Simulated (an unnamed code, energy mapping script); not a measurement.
## EuS: exchange couplings from total energies

Wanted: the magnetic order of EuS, its couplings and an estimate of its ordering temperature, by LDA+U (4.8 eV).

Program: the unnamed code. Level of theory: LDA with U = 4.8 eV on Eu f, atomic projectors, high accuracy preset, atomic projectors, cutoff 350 eV; plane waves, collinear spin, no spin–orbit coupling. Results are calculated unless marked as measured.

The database entry behind the starting cell differs from later determinations by our own check (0.1 to 0.3 % short, probably kX units), so it need not match the best structure at ambient conditions.

**1. Starting point**

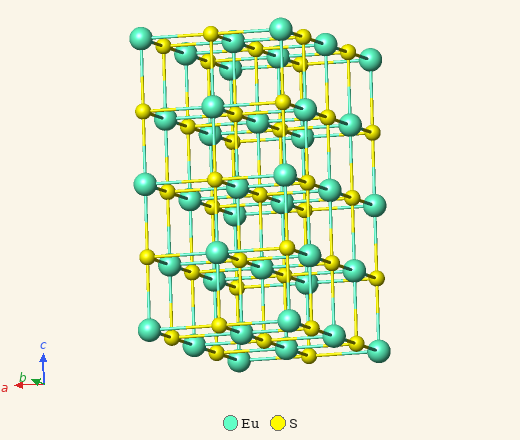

The cell as given, from a free direction (europium green, sulfur yellow). 1×2×2 cells are drawn. This picture shows the conventional cell, with its axes. Some periodic images of atoms are drawn too.

A Hubbard U penalises fractional filling of the shell. It raises the cost of virtual hops to the neighbours, so couplings that rest on such hops usually weaken. Settings are also changed on purpose: high accuracy preset, atomic projectors, cutoff 350 eV.

**2. A run to fix the orbital filling**

A corrected shell can settle in several orbital fillings. One parallel run, with an occupation width a fifth wider than the orders use, therefore is to supply the occupation matrices. All orders start from them.

Contents of input.yaml:

```yaml
crystal:
  lattice:
    - [0.0, 2.9785, 2.9785]
    - [2.9785, 0.0, 2.9785]
    - [2.9785, 2.9785, 0.0]
  atoms:
    - { symbol: Eu, position: [0.0, 0.0, 0.0], spin: 7.0 }
    - { symbol: S, position: [0.5, 0.5, 0.5] }
magnetization:
  spin_polarized: true
kpoints:
  mp_grid: { grid: [8, 8, 8] }
hamiltonian:
  xc: lda
  hubbard: { sites: [{ species: Eu, l: f, u_eff: 4.8 }], projectors: atomic }
scf:
  occupations: { method: fermi_dirac, width: 0.06 }
output:
  eigenvalues: true
basis:
  ecutwfc: 350.0
accuracy: high
```

The run is started by

```bash
dft run input.yaml --threads 4 --pin off --max-ram 8192MiB --backend cpu --events-out ev --progress --plain --runs-dir out
```

Numbers of over 12 decimals in the logs are rounded to 6 here.

What it wrote:

```text
Warning: basis.ecutwfc = 350 eV is below the records' recommended 420 eV, and the density's cutoff is lower with it unless basis.ecutrho_ratio is high enough to keep the records' density cutoff: compare with a run at a higher cutoff
Engine: dft, aarch64-unknown-linux-gnu
Pseudopotentials: kind: paw
Pseudopotential: Eu, paw, valence charge 17, recommended cutoff 420 eV (normal), Eu.paw
Pseudopotential: S, paw, valence charge 6, recommended cutoff 420 eV (normal), S.paw
Functional definition: SPW92
  exchange = slater_x
  correlation = pw_c
Crystal: 2 atoms, lattice volume = 52.847 Å³
Basis set: ecut = 350 eV, 749 PW (Γ)
Bands: 22, of which v1, the nominal top of the filled ones, is band 12 counted from 1 (11 counted from 0)
Symmetry: 48 space group operations
Space group: Fm-3m (ITA 225), of the structure as read, at distance tolerance 3.8e-5 Å
Magnetic group: BNS 225.116 (UNI 1618), of the structure as read, at distance tolerance 3.8e-5 Å
k-points: 29 of 512
Non-local potential: Eu, projectors of the file, l = 0: 3, l = 1: 2, l = 2: 2, l = 3: 3
Non-local potential: S, projectors of the file, l = 0: 2, l = 1: 2, l = 2: 2
PAW form: soft (Blöchl's): semilocal exchange-correlation on the pseudo side does not see the compensation charge
PAW frozen core: Eu, regenerated for the run's functional, and the local potential with it (the file was generated under x = pbe(κ = 0.804, μ = 0.219515), c = pbe(β = 0.066725))
PAW frozen core: S, regenerated for the run's functional, and the local potential with it (the file was generated under x = pbe(κ = 0.804, μ = 0.219515), c = pbe(β = 0.066725))
PAW one-centre angular grid: Eu, 590 points (default); XC on 64 Gauss nodes
PAW one-centre angular grid: S, 110 points (default); XC on 64 Gauss nodes
Initial density: superposition of atomic densities (chi_scale 0.1, normalization cell)
Initial wavefunctions: pseudopotential atomic-orbital guess
Functional: x = slater, c = lda
SCF iter   1: F=—  HF=-9437.994665 eV  |F-HF|=—  |Δ(HF+E_count)|=         —  Δρ=5.16e-2 (↑5.16e-2 ↓3.41e-2)  dr2=1.79e0  dr2_m=4.83e-1  M=6.965 μB ∫|m|=7.043 μB  β_m=0.30  ethr=3.10e-3  ⟨swp⟩=5.8  Hψ=6406  notcnv=0  defer=8
preconditioner: auto → Kerker (q_TF=auto, 2.375 Å⁻¹)  [metal: Δε(μ)=0.128 eV  Ē_g=14.092 eV  σ=0.060 eV  W_gap=0.46  n_scr=14 (ndim 8)  ℏωp=23.4 eV  f_vac=0.000  D(μ)=0.34/eV (n_scr^D=0)]
spin=Collinear: Kerker preconditioning applied to the charge; magnetization (m = ρ↑ − ρ↓) channel mixes plain (no charge-response kernel on spin).
SCF iter   2: F=—  HF=-9438.322890 eV  |F-HF|=—  |Δ(HF+E_count)|=   3.28e-1  Δρ=3.28e-2 (↑3.28e-2 ↓2.34e-2)  dr2=7.92e-1  dr2_m=2.15e-1  M=6.983 μB ∫|m|=7.074 μB  β_m=0.50  ethr=3.10e-3  ⟨swp⟩=3.0  Hψ=2760  notcnv=0
[...]
SCF iter   2: F=—  HF=-9439.247259 eV  |F-HF|=—  |Δ(HF+E_count)|=   2.99e-5  Δρ=4.57e-4 (↑4.57e-4 ↓6.35e-5)  dr2=1.20e-4  dr2_m=2.03e-5  M=7.000 μB ∫|m|=7.125 μB  β_m=0.30  ethr=7.55e-8  ⟨swp⟩=2.1  Hψ=2324  notcnv=0
SCF iter   3: F=—  HF=-9439.247217 eV  |F-HF|=—  |Δ(HF+E_count)|=   4.22e-5  Δρ=4.51e-5 (↑4.51e-5 ↓1.38e-5)  dr2=2.44e-6  dr2_m=1.54e-7  M=7.000 μB ∫|m|=7.125 μB  β_m=0.29  ethr=7.55e-8  ⟨swp⟩=2.2  Hψ=2081  notcnv=0
iter 4 met the thresholds in force, and the SCF goes on: an eigenvalue changes by 0.68 meV, over its tolerance of 0.50 meV (output.eigenvalues, Limitations)
SCF iter   4: F=-9439.247216 eV  HF=-9439.247216 eV  |F-HF|=4.22e-8  |Δ(HF+E_count)|=   7.51e-7  Δρ=1.04e-5 (↑1.04e-5 ↓2.09e-6)  dr2=8.71e-8  dr2_m=1.42e-8  M=7.000 μB ∫|m|=7.125 μB  β_m=0.34  ethr=4.35e-10  ⟨swp⟩=3.3  Hψ=5143  notcnv=0
SCF iter   5: F=-9439.247216 eV  HF=-9439.247216 eV  |F-HF|=6.95e-9  |Δ(HF+E_count)|=   1.02e-8  Δρ=3.46e-6 (↑3.46e-6 ↓2.87e-6)  dr2=2.64e-9  dr2_m=4.32e-9  M=7.000 μB ∫|m|=7.125 μB  ethr=3.79e-10  ⟨swp⟩=1.1  Hψ=3150  notcnv=0
SCF 1 converged in 5 iterations: F = -9439.247216 eV  dr2 = 2.64e-9
[...]
SCF converged after 11 iterations (6 of them in the search for the orbital order of the open f shells)
an eigenvalue changed by more than its tolerance at an iteration that met the thresholds in force, so the SCF went on 1 time: the last check found none over its tolerance
Magnetization: 7.0000 μB (15.0000 up, 8.0000 down)
Absolute magnetization: 7.1245 μB (∫|ρ↑−ρ↓|, with the PAW one-centre terms)
Spin contamination: 0.0089 ħ² per cell (⟨S²⟩ above its minimum at these occupations)
Per-site moments (μB) at R_I (Å): [(6.853247, 1.22863125), (-0.057740, 1.22863125)]
Free energy (F): -9439.247216 eV
Harris-Foulkes:  -9439.247216 eV  (|F-HF|=6.95e-9)
Internal energy: -9439.246624 eV  (E = F + TS)
E sigma→0 (E₀):  -9439.246920 eV
Entropy (-TS):   -0.000592 eV (-0.296 meV/atom)
Fermi energy:    9.177644 eV
--- Per-component energies (eV) ---
  E_band       = -20.768215
  E_kinetic    = 457.737675
  E_local      = -2172.655838  (includes V_loc(G=0)·N_el)
  E_nonlocal   = 515.834258
  E_hartree    = 860.998395
  E_xc         = -271.705299
  E_vxc        = -289.956627  (∫ρ·V_xc dr)
  E_hubbard    = 0.219615  (on-site DFT+U / exact-exchange correction)
  E_vhub       = -16.230516  (the Hubbard potential's part of the band-sum identity)
  E_paw        = -6761.318837  (= ΣΔE_a)
  E_vpaw       = -237.491589  (= ΣTr[D̂ρ^β])
  E_aug_tail   = 0.000003  (compensation charges beyond the density's cutoff)
  E_ewald      = -2069.644683
  E_core_change = 1.288086  (= ΣΔE_core)
  E_smearing   = -0.000592  (= −TS)
  E_closure    = 0.000000  (closes the sum)
  Σ components = -9439.247216   (vs F -9439.247216, Δ=0.00e0)
--- Band table (eV; the first three rows and the last of 58) ---
  k-point 0 ↑: bands = [... 8 lower, 8.1073, 8.3051, 8.3051, 8.3051, 9.0890, 9.0890, 9.0890, 10.8213, ... 6 higher]
  k-point 1 ↑: bands = [... 8 lower, 8.1053, 8.2719, 8.2719, 8.2990, 8.7482, 8.8419, 8.8419, 11.1646, ... 6 higher]
  k-point 2 ↑: bands = [... 8 lower, 8.1237, 8.2145, 8.2145, 8.2999, 8.4442, 8.5025, 8.5025, 11.5129, ... 6 higher]
  k-point 28 ↓: bands = [... 8 lower, 12.2988, 12.2988, 14.2881, 14.9150, 16.0648, 17.1412, 17.1412, 17.4274, ... 6 higher]
Occupation matrices written to <dir>
```

Wall time 2.3 s (4 threads of Arm Neoverse V2, shared host); peak memory 0.38 GiB.

The run finished with changed settings (acc = "high", proj = "atomic" and ecut = 350); it serves as a test.

**3. Order 1: parallel, cell A of 4 atoms**

Each cell gets its own parallel run on the same mesh, so that most of the mesh error cancels in the differences.

Contents of input.yaml:

```yaml
crystal:
  lattice:
    - [0.0, -2.9785, -2.9785]
    - [0.0, 2.9785, -2.9785]
    - [5.957, 0.0, 0.0]
  atoms:
    - { symbol: Eu, position: [0.5, 0.5, 0.5], spin: 7.0 }
    - { symbol: Eu, position: [0.0, 0.0, 0.0], spin: 7.0 }
    - { symbol: S, position: [0.5, 0.5, 0.0] }
    - { symbol: S, position: [0.0, 0.0, 0.5] }
magnetization:
  spin_polarized: true
kpoints:
  mp_grid: { grid: [6, 6, 5] }
hamiltonian:
  xc: lda
  hubbard:
    sites:
      - { species: Eu, l: f, u_eff: 4.8 }
      - { site: 0, l: f, u_eff: 4.8, starting_ns: [{ spin: up, occupation_matrix: eu1_major }, { spin: down, occupation_matrix: eu1_minor }] }
      - { site: 1, l: f, u_eff: 4.8, starting_ns: [{ spin: up, occupation_matrix: eu1_major }, { spin: down, occupation_matrix: eu1_minor }] }
    projectors: atomic
    occupation_matrices:
      eu1_major:
        matrix:
          - [0.987, 0.0, 0.0, 0.0, 0.0, 0.0, 0.0]
          - [0.0, 0.99, 0.0, 0.0, 0.0, 0.002, 0.0]
          - [0.0, 0.0, 0.99, 0.0, 0.0, 0.0, -0.002]
          - [0.0, 0.0, 0.0, 0.991, 0.0, 0.0, 0.0]
          - [0.0, 0.0, 0.0, 0.0, 0.991, 0.0, 0.0]
          - [0.0, 0.002, 0.0, 0.0, 0.0, 0.989, 0.0]
          - [0.0, 0.0, -0.002, 0.0, 0.0, 0.0, 0.989]
      eu1_minor:
        matrix:
          - [0.005, 0.0, 0.0, 0.0, 0.0, 0.0, 0.0]
          - [0.0, 0.003, 0.0, 0.0, 0.0, -0.001, 0.0]
          - [0.0, 0.0, 0.003, 0.0, 0.0, 0.0, 0.001]
          - [0.0, 0.0, 0.0, 0.002, 0.0, 0.0, 0.0]
          - [0.0, 0.0, 0.0, 0.0, 0.001, 0.0, 0.0]
          - [0.0, -0.001, 0.0, 0.0, 0.0, 0.004, 0.0]
          - [0.0, 0.0, 0.001, 0.0, 0.0, 0.0, 0.004]
scf:
  occupations: { method: fermi_dirac, width: 0.05 }
output:
  eigenvalues: true
basis:
  ecutwfc: 350.0
accuracy: high
```

What it wrote:

```text
[...]
Warning: crystal.symmetry: narrowed to the stabiliser of the occupation matrices — unitary ops 32 → 16; lowered by the specified shells (site 0, l: f), (site 1, l: f); largest admitted image defect 4.4e-16, smallest excluded 5.6e-4 — at a rounding scale rather than a splitting's, so precision (not physics) most likely lowered the group: (i) a fixed point transcribed at too few decimals — re-emit the block at full precision (to 7 decimals or more, rounded to nearest) from a symmetrised source (a converged report's `n_mat` / `n_mat_spinor`) (of a frozen-density pass: in the run whose state it reads); [rest of the remark cut]
[...]
Crystal: 4 atoms, lattice volume = 105.695 Å³
Basis set: ecut = 350 eV, 1539 PW (Γ)
Bands: 36, of which v1, the nominal top of the filled ones, is band 23 counted from 1 (22 counted from 0)
Symmetry: 16 space group operations
k-points: 39 of 180
[...]
Starting moments: Σ|m| = 14 μB on 2 of 4 sites
[...]
SCF iter   1: F=—  HF=-18875.701874 eV  |F-HF|=—  |Δ(HF+E_count)|=         —  Δρ=2.87e-1 (↑2.87e-1 ↓2.13e-1)  dr2=6.13e0  dr2_m=6.00e1  M=14.000 μB ∫|m|=14.465 μB  β_m=1.00  ethr=3.10e-3  ⟨swp⟩=6.1  Hψ=10960  notcnv=0
[...]
spin=Collinear: Resta preconditioning applied to the charge; magnetization (m = ρ↑ − ρ↓) channel mixes plain (no charge-response kernel on spin).
SCF iter   2: F=—  HF=-18861.090781 eV  |F-HF|=—  |Δ(HF+E_count)|=    1.46e1  Δρ=4.82e-2 (↑4.82e-2 ↓2.04e-2)  dr2=1.49e0  dr2_m=9.85e-1  M=14.000 μB ∫|m|=14.339 μB  β_m=1.00  ethr=3.10e-3  ⟨swp⟩=3.7  Hψ=7843  notcnv=0  defer=212
[...]
SCF iter   5: F=—  HF=-18876.376608 eV  |F-HF|=—  |Δ(HF+E_count)|=    3.75e0  Δρ=5.54e-3 (↑1.31e-3 ↓5.54e-3)  dr2=1.75e-2  dr2_m=1.06e-2  M=14.000 μB ∫|m|=14.264 μB  β_m=0.30  ethr=6.69e-5  ⟨swp⟩=3.0  Hψ=6078  notcnv=0  defer=221
[...]
spin-set hold released at iteration 5 (site moments contracting): the magnetisation degrees of freedom join the quasi-Newton model from the next iteration; the mixer history was flushed
SCF iter   6: F=—  HF=-18877.499004 eV  |F-HF|=—  |Δ(HF+E_count)|=    1.12e0  Δρ=5.12e-3 (↑3.60e-3 ↓5.12e-3)  dr2=1.89e-3  dr2_m=1.82e-2  M=14.000 μB ∫|m|=14.255 μB  β_m=0.60  ethr=3.81e-5  ⟨swp⟩=4.2  Hψ=6358  notcnv=0  defer=222
[...]
SCF iter  11: F=-18878.494332 eV  HF=-18878.494332 eV  |F-HF|=1.05e-8  |Δ(HF+E_count)|=   4.83e-7  Δρ=6.89e-6 (↑6.89e-6 ↓1.95e-6)  dr2=2.24e-8  dr2_m=1.69e-8  M=14.000 μB ∫|m|=14.248 μB  ethr=2.17e-10  ⟨swp⟩=12.6  Hψ=13831  notcnv=0
SCF 1 converged in 11 iterations: F = -18878.494332 eV  dr2 = 2.24e-8
[...]
SCF converged after 11 iterations
Magnetization: 14.0000 μB (30.0000 up, 16.0000 down)
Absolute magnetization: 14.2481 μB (∫|ρ↑−ρ↓|, with the PAW one-centre terms)
[...]
Per-site moments (μB) at R_I (Å): [(6.853363, 1.22863125), (6.853363, 1.22863125), (-0.057544, 1.22863125), (-0.057544, 1.22863125)]
Free energy (F): -18878.494332 eV
[...]
Internal energy: -18878.493337 eV  (E = F + TS)
E sigma→0 (E₀):  -18878.493835 eV
Entropy (-TS):   -0.000995 eV (-0.249 meV/atom)
Fermi energy:    9.169948 eV
[...]
--- Specified on-site occupations, and those of the state reported ---
  electrons in the specified blocks: 13.8980 specified, 13.8926 found
  site 0 (l=f) ↓: largest change of an orbital's occupation 0.0009; electrons 0.0220 specified, 0.0191 found; spectral distance 0.0014
[...]
site 1 (l=f) ↑: largest change of an orbital's occupation 0.0005; electrons 6.9270 specified, 6.9272 found; spectral distance 0.0004
[...]
--- Band table (eV; the first three rows and the last of 78) ---
  k-point 0 ↑: bands = [... 19 lower, 8.2372, 8.2372, 8.2657, 8.3062, 8.3062, 8.3071, 8.7347, 8.7347, ... 9 higher]
  k-point 1 ↑: bands = [... 19 lower, 8.2307, 8.2318, 8.2318, 8.2820, 8.2820, 8.2865, 8.7100, 8.7309, ... 9 higher]
  k-point 2 ↑: bands = [... 19 lower, 8.2243, 8.2243, 8.2417, 8.2417, 8.2549, 8.2820, 8.4191, 8.7398, ... 9 higher]
  k-point 38 ↓: bands = [... 19 lower, 13.1433, 14.2295, 14.2295, 14.9917, 14.9917, 16.0615, 16.0615, 16.9653, ... 9 higher]
Occupation matrices written to <dir>
```

Wall time 4.7 s (4 threads); peak memory 0.52 GiB; 16 s of CPU time.

The run ends ferromagnetic.

**4. Compensated +− start in cell A (4 atoms)**

This order reverses 8 of the 12 neighbours at 4.21 Å, 0 of the 6 neighbours at 5.96 Å and 16 of the 24 neighbours at 7.30 Å, counted for an average magnetic atom.

Edit input.yaml of step 3 so:

```diff
@@ -7,3 +7,3 @@
     - { symbol: Eu, position: [0.5, 0.5, 0.5], spin: 7.0 }
-    - { symbol: Eu, position: [0.0, 0.0, 0.0], spin: 7.0 }
+    - { symbol: Eu, position: [0.0, 0.0, 0.0], spin: -7.0 }
     - { symbol: S, position: [0.5, 0.5, 0.0] }
@@ -20,3 +20,3 @@
       - { site: 0, l: f, u_eff: 4.8, starting_ns: [{ spin: up, occupation_matrix: eu1_major }, { spin: down, occupation_matrix: eu1_minor }] }
-      - { site: 1, l: f, u_eff: 4.8, starting_ns: [{ spin: up, occupation_matrix: eu1_major }, { spin: down, occupation_matrix: eu1_minor }] }
+      - { site: 1, l: f, u_eff: 4.8, starting_ns: [{ spin: up, occupation_matrix: eu1_minor }, { spin: down, occupation_matrix: eu1_major }] }
     projectors: atomic
```

What it wrote:

```text
[...]
Crystal: 4 atoms, lattice volume = 105.695 Å³
Basis set: ecut = 350 eV, 1539 PW (Γ)
Bands: 36, of which v1, the nominal top of the filled ones, is band 23 counted from 1 (22 counted from 0)
Symmetry: 8 space group operations
k-points: 39 of 180
[...]
Starting moments: Σ|m| = 14 μB on 2 of 4 sites
[...]
the translation (0.5, 0.5, 0.5) carries every atom to within crystal.symmetry.tolerance of an atom of its element with the starting moment reversed, but both spin channels are solved: the dense FFT box has an odd point count along it
SCF iter   1: F=—  HF=-18875.913212 eV  |F-HF|=—  |Δ(HF+E_count)|=         —  Δρ=2.53e-1 (↑2.53e-1 ↓2.53e-1)  dr2=6.19e0  dr2_m=6.02e1  M=-0.000 μB ∫|m|=14.299 μB  β_m=1.00  ethr=3.10e-3  ⟨swp⟩=6.0  Hψ=11293  notcnv=0  defer=42
[...]
SCF iter  13: F=-18878.474654 eV  HF=-18878.474654 eV  |F-HF|=1.52e-9  |Δ(HF+E_count)|=   8.34e-9  Δρ=7.96e-7 (↑7.96e-7 ↓7.21e-7)  dr2=2.16e-9  dr2_m=1.30e-10  M=-0.000 μB ∫|m|=14.053 μB  ethr=5.61e-11  ⟨swp⟩=2.6  Hψ=8171  notcnv=0
SCF 1 converged in 13 iterations: F = -18878.474654 eV  dr2 = 2.16e-9
[...]
SCF converged after 13 iterations
[...]
Magnetization: -0.0000 μB (23.0000 up, 23.0000 down)
Absolute magnetization: 14.0531 μB (∫|ρ↑−ρ↓|, with the PAW one-centre terms)
[...]
Per-site moments (μB) at R_I (Å): [(6.844932, 1.22863125), (-6.844932, 1.22863125), (0.020245, 1.22863125), (-0.020245, 1.22863125)]
Free energy (F): -18878.474654 eV
[...]
Internal energy: -18878.474548 eV  (E = F + TS)
E sigma→0 (E₀):  -18878.474601 eV
Entropy (-TS):   -0.000106 eV (-0.026 meV/atom)
Fermi energy:    9.186568 eV
[...]
--- Specified on-site occupations, and those of the state reported ---
  electrons in the specified blocks: 13.8980 specified, 13.9021 found
[...]
--- Band table (eV; the first three rows and the last of 78) ---
  k-point 0 ↑: bands = [... 19 lower, 8.4134, 8.7711, 8.8945, 8.8945, 9.4498, 10.9929, 11.4420, 11.4420, ... 9 higher]
  k-point 1 ↑: bands = [... 19 lower, 8.3592, 8.5290, 8.8493, 8.8493, 9.5840, 11.2352, 11.4206, 11.8709, ... 9 higher]
  k-point 2 ↑: bands = [... 19 lower, 8.2767, 8.3878, 8.8021, 8.8021, 9.9205, 10.7094, 11.9327, 12.5578, ... 9 higher]
  k-point 38 ↓: bands = [... 19 lower, 8.2794, 8.3035, 8.3269, 8.4386, 11.3200, 11.3200, 13.0255, 13.0255, ... 9 higher]
Occupation matrices written to <dir>
```

Elapsed: 5 s, on 4 threads; peak memory 0.54 GiB; 19 s of CPU time.

The run ends antiferromagnetic, 9.62 meV a magnetic atom above the parallel order of its cell.

**5. Run 3 (parallel; cell B, 4 atoms)**

A new cell needs its own zero of energy.

This run holds the same structure in another cell (c 5.957 → 7.296 Å, α 90.0 → 73.2°, β 90.0 → 73.2°, γ 90.0 → 60.0°).

Edit input.yaml of step 4 so:

```diff
@@ -3,9 +3,9 @@
     - [0.0, -2.9785, -2.9785]
-    - [0.0, 2.9785, -2.9785]
-    - [5.957, 0.0, 0.0]
+    - [-2.9785, 0.0, -2.9785]
+    - [2.9785, 2.9785, -5.957]
   atoms:
     - { symbol: Eu, position: [0.5, 0.5, 0.5], spin: 7.0 }
-    - { symbol: Eu, position: [0.0, 0.0, 0.0], spin: -7.0 }
-    - { symbol: S, position: [0.5, 0.5, 0.0] }
-    - { symbol: S, position: [0.0, 0.0, 0.5] }
+    - { symbol: Eu, position: [0.0, 0.0, 0.0], spin: 7.0 }
+    - { symbol: S, position: [0.75, 0.75, 0.75] }
+    - { symbol: S, position: [0.25, 0.25, 0.25] }
 magnetization:
@@ -13,3 +13,3 @@
 kpoints:
-  mp_grid: { grid: [6, 6, 5] }
+  mp_grid: { grid: [7, 7, 7] }
 hamiltonian:
@@ -20,3 +20,3 @@
       - { site: 0, l: f, u_eff: 4.8, starting_ns: [{ spin: up, occupation_matrix: eu1_major }, { spin: down, occupation_matrix: eu1_minor }] }
-      - { site: 1, l: f, u_eff: 4.8, starting_ns: [{ spin: up, occupation_matrix: eu1_minor }, { spin: down, occupation_matrix: eu1_major }] }
+      - { site: 1, l: f, u_eff: 4.8, starting_ns: [{ spin: up, occupation_matrix: eu1_major }, { spin: down, occupation_matrix: eu1_minor }] }
     projectors: atomic
```

What it wrote:

```text
[...]
Crystal: 4 atoms, lattice volume = 105.695 Å³
Basis set: ecut = 350 eV, 1527 PW (Γ)
Bands: 36, of which v1, the nominal top of the filled ones, is band 23 counted from 1 (22 counted from 0)
Symmetry: 8 space group operations
k-points: 100 of 343
[...]
Starting moments: Σ|m| = 14 μB on 2 of 4 sites
[...]
k-point 0 ↑: bands = [... 19 lower, 8.1535, 8.2640, 8.2640, 8.3019, 8.3057, 8.3077, 8.3080, 8.3080, ... 9 higher]
  k-point 1 ↑: bands = [... 19 lower, 8.1610, 8.2810, 8.2810, 8.2932, 8.2932, 8.3048, 8.3055, 8.3066, ... 9 higher]
  k-point 2 ↑: bands = [... 19 lower, 8.1798, 8.2671, 8.2671, 8.3016, 8.3059, 8.3345, 8.3346, 8.3346, ... 9 higher]
  k-point 99 ↓: bands = [... 19 lower, 13.6712, 14.2321, 14.5250, 15.0085, 15.4829, 15.7223, 15.8420, 16.2327, ... 9 higher]
Occupation matrices written to <dir>
[key lines of the parts left out:]
SCF converged after 11 iterations
Magnetization: 14.0000 μB (30.0000 up, 16.0000 down)
Free energy (F): -18878.494038 eV
Fermi energy:    9.196723 eV
```

Elapsed: 12 s, on 4 threads; peak memory 0.76 GiB.

The run ends ferromagnetic. For each magnetic atom its energy differs from the parallel run of the first cell by 0.03 meV, an error that one common reference would have brought in.

[end of part 1 of 2]

[Logs and program files are shortened in this print: banners, set-up blocks, solver, clock and traceback lines can be left out without a mark of their own.]

[Logs are printed without paths, hosts, clocks, repeated set-up lines and the standing remarks that a program may print on its own settings, such as how far it seeks lower states.]

[Hosts, paths, dates, database ids (printed as entryN), source tags and the programs' standing remarks are cut or masked in the printed files.]

[Where a cell is said to come from a database of computed structures, the database is the Materials Project.]
